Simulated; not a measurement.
# CaC2: turned molecular ions, part 3 of 4

This session takes CaC2 and sets out to relax the crystal and see how much the orientation of its molecular ions matters.

DFT PBE+D3(BJ), scalar-relativistic, plane waves, PAW. Earlier steps stand in the parts before.

## Step 6: A first look at the start

File input.yaml:

```yaml
crystal:
  lattice:
    - [3.2694621218, -2.0587161764, 0.0225423019]
    - [3.2694621218, 2.0587161764, 0.0225423019]
    - [-2.1308997243, 0.0, 7.005043135]
  atoms:
    - { symbol: Ca, position: [0.1743340328, 0.8256659672, 0.75] }
    - { symbol: Ca, position: [0.8256659672, 0.1743340328, 0.25] }
    - { symbol: C, position: [0.6136666348, -0.1069681537, 0.5600885274] }
    - { symbol: C, position: [0.8562509864, 0.5766838134, 0.9395198098] }
    - { symbol: C, position: [0.1437490136, 0.4233161866, 0.0604801902] }
    - { symbol: C, position: [0.3863333652, 0.1069681537, 0.4399114726] }
basis:
  ecutwfc: 420
kpoints:
  mp_grid: { grid: [6, 6, 4] }
hamiltonian:
  xc: pbe
  dispersion: d3bj
scf:
  occupations: { method: gaussian, width: 0.1 }
output:
  forces: true
  stress: true
  eigenvalues: true
```

On the command line:

```console
dft run input.yaml --threads 2 --pin off --max-ram 5120MiB --backend cpu --events-out ev --progress --plain --runs-dir out
```

Log, shortened:

```text
[...]
SCF converged after 6 iterations
Free energy (F): -4637.413077 eV
[...]
E sigma→0 (E₀):  -4637.413077 eV
Fermi energy:    6.059485 eV
[...]
--- Forces (eV/Å), atoms counted from 1 ---
  atom   1  Ca     0.87545554    -1.29108948     1.15395695
  atom   2  Ca    -0.87545554     1.29108948    -1.15395695
  atom   3  C     -0.56568192     0.97162754    -1.36518511
  atom   4  C     -0.46049316    -0.04283415     0.18392950
  atom   5  C      0.46049316     0.04283415    -0.18392950
  atom   6  C      0.56568192    -0.97162754     1.36518511
[...]
--- Stress (GPa, compression-positive) ---
        4.483054      -3.521346       2.607635
       -3.521354       4.801930      -9.641289
        2.607642      -9.641294       6.201098
  P = ⅓ Tr σ = 5.1620 GPa (51.620 kbar)
--- Band table (eV; the first three rows and the last of 76) ---
[... band rows left out ...]
[...]
```

Run time: 2.7 s. Hardware: 2 threads of Intel Xeon Platinum 8488C (Sapphire Rapids), shared host; peak memory 0.45 GiB.

Read-out: pressure 5.2 GPa, largest force 1.94 eV/Å, gap on this mesh 1.63 eV. Stress or forces are large, so a loose relaxation on a coarse mesh comes first.

## Step 7: Rough relaxation on the coarse mesh

input.yaml: that of step 6 with these lines changed.

```diff
@@ -25 +25,6 @@
   eigenvalues: true
+relax:
+  adjacent_minimum: "off"
+  f_tol: 0.052
+  max_steps: 70
+  cell: { stress_tol: 0.4 }
```

On the command line:

```console
dft run input.yaml --threads 2 --pin off --max-ram 5120MiB --backend cpu --events-out ev --progress --plain --runs-dir out
```

Log, shortened:

```text
Warning: RAYON_NUM_THREADS=2 ignored (pool sized by the plan → 2); use --threads N
[...]
[... 4 set-up lines as earlier in the session ...]
[...]
Crystal: 6 atoms, lattice volume = 94.498 Å³
[...]
relax step   5: F+E_penalty+E_count = -4637.50013497 eV  Δ(F+E_penalty+E_count) = +9.542e-1 eV  max|allowed force component| = 5.323e0 eV/Å  Δτ_max = 0.1940 Å  P = -4.277 GPa  Ω = 89.362 Å³  energy of the carried Pulay correction = +7.053e-3 eV  (6 SCF iters, dr2 threshold 6.00e-7 eV, [...]
SCF iter   4: F=—  HF=-4638.522653 eV  |F-HF|=—  |Δ(HF+E_count)|=   6.58e-4  Δρ=3.76e-4  dr2=1.36e-4  ethr=1.62e-5  ⟨swp⟩=2.5  Hψ=2472  notcnv=0  defer=20
```

## Step 8: The output, continued: one molecular ion turned at random, relaxed

Output, continued:

```text
SCF iter   5: F=—  HF=-4638.522718 eV  |F-HF|=—  |Δ(HF+E_count)|=   6.45e-5  Δρ=1.17e-4  dr2=1.24e-5  ethr=3.79e-7  ⟨swp⟩=2.0  Hψ=2909  notcnv=0  defer=20
SCF iter   6: F=—  HF=-4638.522723 eV  |F-HF|=—  |Δ(HF+E_count)|=   5.16e-6  Δρ=3.06e-5  dr2=8.92e-7  ethr=3.46e-8  ⟨swp⟩=2.0  Hψ=2919  notcnv=0  defer=20
SCF iter   7: F=—  HF=-4638.522724 eV  |F-HF|=—  |Δ(HF+E_count)|=   1.28e-6  Δρ=6.26e-6  dr2=3.67e-8  ethr=2.48e-9  ⟨swp⟩=2.0  Hψ=2914  notcnv=0  defer=20
SCF iter   8: F=-4638.522724 eV  HF=-4638.522724 eV  |F-HF|=4.26e-10  |Δ(HF+E_count)|=   2.10e-8  Δρ=1.86e-6  dr2=3.27e-9  ethr=1.07e-11  ⟨swp⟩=10.6  Hψ=9832  notcnv=0
SCF 6 converged in 8 iterations: F = -4638.522724 eV  dr2 = 3.27e-9
relax step   6: F+E_penalty+E_count = -4638.52272440 eV  Δ(F+E_penalty+E_count) = -6.844e-2 eV  max|allowed force component| = 3.699e-2 eV/Å  Δτ_max = 0.0439 Å  P = +0.098 GPa  Ω = 93.377 Å³  energy of the carried Pulay correction = +1.506e-3 eV  (8 SCF iters, accepted)
Basis set: ecut = 420 eV, 1821 PW (Γ), exchange–correlation on 54×54×96 points (8 copies of the dense FFT grid, shifted against one another)
[... 1 set-up line as earlier in the session ...]
iter 1 solved again at ethr=1.80e-7 eV; its pass at ethr=3.10e-3 eV (dr2=6.47e-5 eV) is discarded
SCF iter   1: F=—  HF=-4638.533842 eV  |F-HF|=—  |Δ(HF+E_count)|=         —  Δρ=4.85e-4  dr2=2.07e-5  ethr=1.80e-7  ⟨swp⟩=3.2  Hψ=15242  notcnv=0
preconditioner: auto → Resta (q_TF=auto, 2.328 Å⁻¹)  ε∞=3.1  [insulator: Δε(μ)=1.395 eV  Ē_g=15.014 eV  σ=0.100 eV  W_gap=1.00  n_scr=24 (ndim 8)  ℏωp=21.7 eV  f_vac=0.000  D(μ)=0.00/eV (n_scr^D=0)  ε∞_Penn≈3.1]
SCF iter   2: F=—  HF=-4638.533901 eV  |F-HF|=—  |Δ(HF+E_count)|=   5.92e-5  Δρ=2.53e-4  dr2=5.36e-6  ethr=5.75e-8  ⟨swp⟩=2.2  Hψ=2437  notcnv=0
SCF iter   3: F=—  HF=-4638.533928 eV  |F-HF|=—  |Δ(HF+E_count)|=   2.73e-5  Δρ=1.13e-5  dr2=4.30e-8  ethr=1.49e-8  ⟨swp⟩=2.0  Hψ=2584  notcnv=0
SCF iter   4: F=—  HF=-4638.533930 eV  |F-HF|=—  |Δ(HF+E_count)|=   1.71e-6  Δρ=1.97e-6  dr2=1.20e-9  ethr=1.07e-11  ⟨swp⟩=7.8  Hψ=8909  notcnv=0
SCF iter   5: F=-4638.533930 eV  HF=-4638.533930 eV  |F-HF|=3.09e-11  |Δ(HF+E_count)|=   1.88e-9  Δρ=2.55e-7  dr2=5.61e-11  ethr=3.34e-12  ⟨swp⟩=3.0  Hψ=6217  notcnv=0
SCF 7 converged in 5 iterations: F = -4638.533930 eV  dr2 = 5.61e-11
relax step   7: F+E_penalty+E_count = -4638.53392973 eV  Δ(F+E_penalty+E_count) = -1.121e-2 eV  max|allowed force component| = 5.675e-2 eV/Å  Δτ_max = 0.0000 Å  P = +0.224 GPa  Ω = 93.377 Å³  stress off target by 7.09e-1 GPa  SCF on the basis re-selected at this cell (its energy is not comparable with the rows above)  (5 SCF iters)
basis re-selected at this cell: Δ(F+E_penalty+E_count) = -1.121e-2 eV, ΔP = +0.126 GPa vs the last step (what re-selecting the basis moved, of the pressure what is left beyond the Pulay correction that the steps carried, after the strain that the cell walked since its last selection, with what the two solves' SCF thresholds leave and, on support functions, any second-order correction that the steps lacked; it is no measure of the basis error at this ecutwfc). The dense FFT grid was sized anew with the basis: this SCF ran on 27×27×48 points, the steps before it on 27×27×50, so part of this shift can come from that change (see relax.cell in the input reference). This SCF's stress stands 7.09e-1 GPa from its target on what of the cell is left free (relax.cell.stress_tol is 4.00e-1 GPa) and its largest allowed force component is 5.68e-2 eV/Å (relax.f_tol is 5.20e-2 eV/Å): not within both, so this SCF does not close the relaxation
Crystal: 6 atoms, lattice volume = 93.886 Å³
Basis set: ecut = 420 eV, 1823 PW (Γ), exchange–correlation on 54×54×96 points (8 copies of the dense FFT grid, shifted against one another)
iter 1 solved again at ethr=1.63e-6 eV; its pass at ethr=3.10e-3 eV (dr2=5.87e-4 eV) is discarded
SCF iter   1: F=—  HF=-4638.534588 eV  |F-HF|=—  |Δ(HF+E_count)|=         —  Δρ=1.02e-3  dr2=7.04e-4  ethr=1.63e-6  ⟨swp⟩=3.0  Hψ=11321  notcnv=0
preconditioner: auto → Resta (q_TF=auto, 2.325 Å⁻¹)  ε∞=3.1  [insulator: Δε(μ)=1.399 eV  Ē_g=15.015 eV  σ=0.100 eV  W_gap=1.00  n_scr=24 (ndim 8)  ℏωp=21.7 eV  f_vac=0.000  D(μ)=0.00/eV (n_scr^D=0)  ε∞_Penn≈3.1]
SCF iter   2: F=—  HF=-4638.534450 eV  |F-HF|=—  |Δ(HF+E_count)|=   1.38e-4  Δρ=5.28e-4  dr2=1.95e-4  ethr=1.63e-6  ⟨swp⟩=1.7  Hψ=2153  notcnv=0
SCF iter   3: F=—  HF=-4638.534387 eV  |F-HF|=—  |Δ(HF+E_count)|=   6.25e-5  Δρ=6.43e-5  dr2=5.30e-6  ethr=5.42e-7  ⟨swp⟩=2.6  Hψ=2573  notcnv=0
SCF iter   4: F=-4638.534388 eV  HF=-4638.534388 eV  |F-HF|=2.19e-7  |Δ(HF+E_count)|=   1.94e-7  Δρ=2.18e-5  dr2=4.14e-7  ethr=1.67e-9  ⟨swp⟩=7.7  Hψ=9534  notcnv=0
SCF 8 converged in 4 iterations: F = -4638.534388 eV  dr2 = 4.14e-7
relax step   8: F+E_penalty+E_count = -4638.53438775 eV  Δ(F+E_penalty+E_count) = -4.580e-4 eV  max|allowed force component| = 7.200e-3 eV/Å  Δτ_max = 0.0045 Å  P = -0.191 GPa  Ω = 93.886 Å³  energy of the carried Pulay correction = -6.592e-4 eV  (4 SCF iters, dr2 threshold 6.00e-7 eV, accepted)
iter 1 solved again at ethr=8.81e-8 eV; its pass at ethr=3.10e-3 eV (dr2=3.17e-5 eV) is discarded
SCF iter   1: F=—  HF=-4638.535087 eV  |F-HF|=—  |Δ(HF+E_count)|=         —  Δρ=3.35e-5  dr2=4.47e-7  ethr=8.81e-8  ⟨swp⟩=3.9  Hψ=15840  notcnv=0
preconditioner: auto → Resta (q_TF=auto, 2.325 Å⁻¹)  ε∞=3.1  [insulator: Δε(μ)=1.402 eV  Ē_g=15.017 eV  σ=0.100 eV  W_gap=1.00  n_scr=24 (ndim 8)  ℏωp=21.7 eV  f_vac=0.000  D(μ)=0.00/eV (n_scr^D=0)  ε∞_Penn≈3.1]
SCF iter   2: F=—  HF=-4638.535070 eV  |F-HF|=—  |Δ(HF+E_count)|=   1.71e-5  Δρ=1.85e-5  dr2=1.67e-7  ethr=1.24e-9  ⟨swp⟩=2.6  Hψ=3025  notcnv=0
SCF iter   3: F=—  HF=-4638.535070 eV  |F-HF|=—  |Δ(HF+E_count)|=   2.73e-7  Δρ=2.70e-6  dr2=8.08e-9  ethr=4.63e-10  ⟨swp⟩=2.0  Hψ=2432  notcnv=0
SCF iter   4: F=-4638.535070 eV  HF=-4638.535070 eV  |F-HF|=1.21e-9  |Δ(HF+E_count)|=   6.12e-9  Δρ=1.13e-6  dr2=3.99e-10  ethr=1.07e-11  ⟨swp⟩=7.5  Hψ=8249  notcnv=0
SCF 9 converged in 4 iterations: F = -4638.535070 eV  dr2 = 3.99e-10
relax step   9: F+E_penalty+E_count = -4638.53506981 eV  Δ(F+E_penalty+E_count) = -6.821e-4 eV  max|allowed force component| = 7.372e-3 eV/Å  Δτ_max = 0.0000 Å  P = -0.181 GPa  Ω = 93.886 Å³  stress off target by 2.81e-1 GPa  SCF on the basis re-selected at this cell (its energy is not comparable with the rows above)  (4 SCF iters)
basis re-selected at this cell: Δ(F+E_penalty+E_count) = -6.821e-4 eV, ΔP = +0.011 GPa vs the last step (what re-selecting the basis moved, of the pressure what is left beyond the Pulay correction that the steps carried, after the strain that the cell walked since its last selection, with what the two solves' SCF thresholds leave and, on support functions, any second-order correction that the steps lacked; it is no measure of the basis error at this ecutwfc). This SCF's stress stands 2.81e-1 GPa from its target on what of the cell is left free (relax.cell.stress_tol is 4.00e-1 GPa) and its largest allowed force component is 7.37e-3 eV/Å (relax.f_tol is 5.20e-2 eV/Å): within both
SCF converged after 4 iterations
Free energy (F): -4638.535070 eV
Harris-Foulkes:  -4638.535070 eV  (|F-HF|=1.21e-9)
Internal energy: -4638.535070 eV  (E = F + TS)
E sigma→0 (E₀):  -4638.535070 eV
Fermi energy:    5.704845 eV
--- Per-component energies (eV) ---
  E_band       = -295.258263
  E_kinetic    = 903.512391
  E_local      = -1896.126425  (includes V_loc(G=0)·N_el)
  E_nonlocal   = 239.521070
  E_hartree    = 594.591333
  E_xc         = -464.948326
  E_vxc        = -577.662015  (∫ρ·V_xc dr)
  E_paw        = -2112.092698  (= ΣΔE_a)
  E_vpaw       = -153.686178  (= ΣTr[D̂ρ^β])
  E_aug_tail   = 0.000015  (compensation charges beyond the density's cutoff)
  E_ewald      = -1901.862727
  E_disp       = -1.129704  (pairwise vdW)
  E_smearing   = -0.000000  (= −TS)
  E_closure    = 0.000000  (closes the sum)
  Σ components = -4638.535070   (vs F -4638.535070, Δ=0.00e0)
--- Forces (eV/Å), atoms counted from 1 ---
  atom   1  Ca    -0.00036300    -0.00070740     0.00018396
  atom   2  Ca     0.00036300     0.00070740    -0.00018396
  atom   3  C     -0.00648148    -0.00112587     0.00548300
  atom   4  C      0.00737224    -0.00028106    -0.00528620
  atom   5  C     -0.00737224     0.00028106     0.00528620
  atom   6  C      0.00648148     0.00112587    -0.00548300
  max |Σ_I F_I| component: 0.00e0 eV/Å
--- Stress (GPa, compression-positive) ---
       -0.129983       0.048401      -0.037556
        0.048402      -0.213780       0.049332
       -0.037556       0.049333      -0.198170
  P = ⅓ Tr σ = -0.1806 GPa (-1.806 kbar)
--- Band table (eV; the first three rows and the last of 76) ---
  k-point 0: bands = ["-33.7810", "-33.7709", "-14.9629", "-14.7965", "-14.7962", "-14.7885", "-14.6972", "-14.6723", "-7.7477", "-7.2898", "0.6515", "2.4349", "2.7546", "2.9828", "3.4401", "4.1988", "4.2768", "4.4106", "8.0229", "8.3224", "9.6535", "9.8354", "10.4577", "10.9358"]
  k-point 1: bands = ["-33.7795", "-33.7724", "-14.9388", "-14.8207", "-14.7953", "-14.7896", "-14.6940", "-14.6767", "-7.6828", "-7.3593", "0.8242", "1.9036", "3.1002", "3.2188", "3.5409", "4.0279", "4.1217", "4.2847", "8.2357", "8.4963", "9.2458", "10.0185", "10.0456", "10.7653"]
  k-point 2: bands = ["-33.7760", "-33.7760", "-14.8801", "-14.8800", "-14.7925", "-14.7925", "-14.6859", "-14.6859", "-7.5234", "-7.5232", "1.2846", "1.2853", "3.3725", "3.3728", "3.8072", "3.8076", "3.9855", "3.9861", "8.6775", "8.6784", "9.0881", "9.0882", "10.5957", "10.5964"]
  k-point 75: bands = ["-33.7650", "-33.7649", "-14.9333", "-14.9333", "-14.8465", "-14.8464", "-14.7231", "-14.7231", "-7.3185", "-7.3183", "1.4368", "1.4371", "2.3931", "2.3936", "3.3091", "3.3092", "4.2154", "4.2155", "7.8856", "7.8859", "10.6560", "10.6570", "11.8667", "11.8672"]
--- Relaxed structure (7 steps of the walk, 6 accepted, 2 SCFs on fresh bases) ---
  F+E_penalty+E_count = -4638.53506981 eV   max|allowed force component| = 7.372e-3 eV/Å   (the final SCF, on the basis selected at the relaxed cell)
  cell:  # Å, volume = 93.8865 Å³
    - [3.3389745110258846, -2.1377705625110535, 0.24711398946479837]
    - [3.2718407234544133, 2.0272945250024286, -0.10544228455466988]
    - [-2.049634689530687, -0.5650649089624534, 6.828007330695575]
  atoms:
    - { symbol: Ca, position: [0.24997407015346002, 0.7500602325163122, 0.7500093148222109] }
    - { symbol: Ca, position: [0.75002592984654, 0.24993976748368796, 0.24999068517778902] }
    - { symbol: C, position: [0.6400959036885141, -0.05456062229414105, 0.5545106659809407] }
    - { symbol: C, position: [0.8598424578253021, 0.5545920218936682, 0.9455279256719591] }
    - { symbol: C, position: [0.140157542174698, 0.4454079781063318, 0.05447207432804112] }
    - { symbol: C, position: [0.359904096311486, 0.0545606222941411, 0.4454893340190594] }
```

Run time: 34 s. Hardware: 2 threads of Intel Xeon Platinum 8488C (Sapphire Rapids), shared host; peak memory 0.47 GiB.

Step by step:

```tsv
step	energy from step 1 (eV/cell)	largest force component (eV/Å)	pressure (GPa)	volume (Å³)
1	0.0000	1.3652	5.16	94.50
2	-0.6863	0.5777	0.30	96.70
3	-1.0110	0.6092	-1.19	95.84
4	-1.0412	1.6548	3.58	92.18
5x	-0.0871	5.3227	-4.28	89.36
6	-1.1096	0.0370	0.10	93.38
7	-1.1209	0.0568	0.22	93.38
8	-1.1213	0.0072	-0.19	93.89
9	-1.1220	0.0074	-0.18	93.89
```

Step 1 is the start. Steps 7, 9 repeat the geometry before on a plane-wave basis chosen anew for that cell, so the energy can jump there without any move; the table keeps such jumps. 1 step was tried and not accepted (marked x).

| input's cell | before | after | change |
| --- | --- | --- | --- |
| a (Å) | 3.864 | 3.972 | +2.8 % |
| b (Å) | 3.864 | 3.850 | -0.3 % |
| c (Å) | 7.322 | 7.151 | -2.3 % |
| α (°) | 103.93 | 108.14 | +4.21° |
| β (°) | 103.93 | 97.99 | -5.94° |
| γ (°) | 64.39 | 64.58 | +0.19° |
| volume (Å³/atom) | 15.75 | 15.65 | -0.6 % |

The largest move, 0.32 Å, apart from the change of the cell, is shared by several atoms, Ca2 among them.

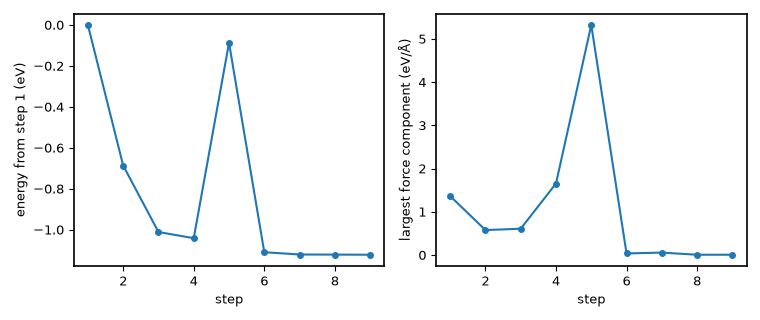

Energy and largest force along the relaxation.

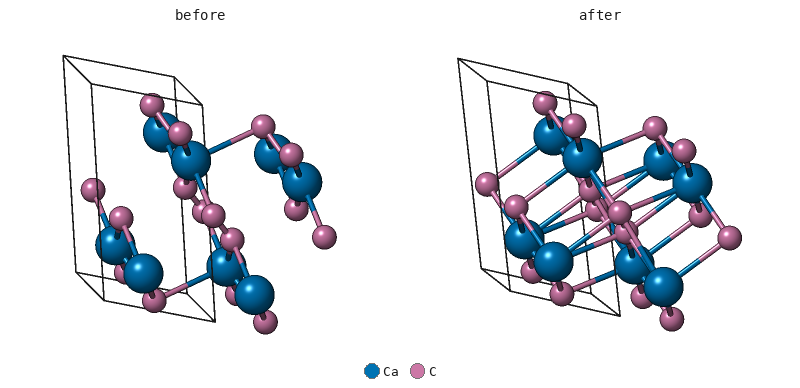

Before and after, at one scale, seen slightly off an axis. 2×2×1 cells are drawn; atoms on the faces stand again on the opposite ones.

(Part 3 of 4 ends here.)
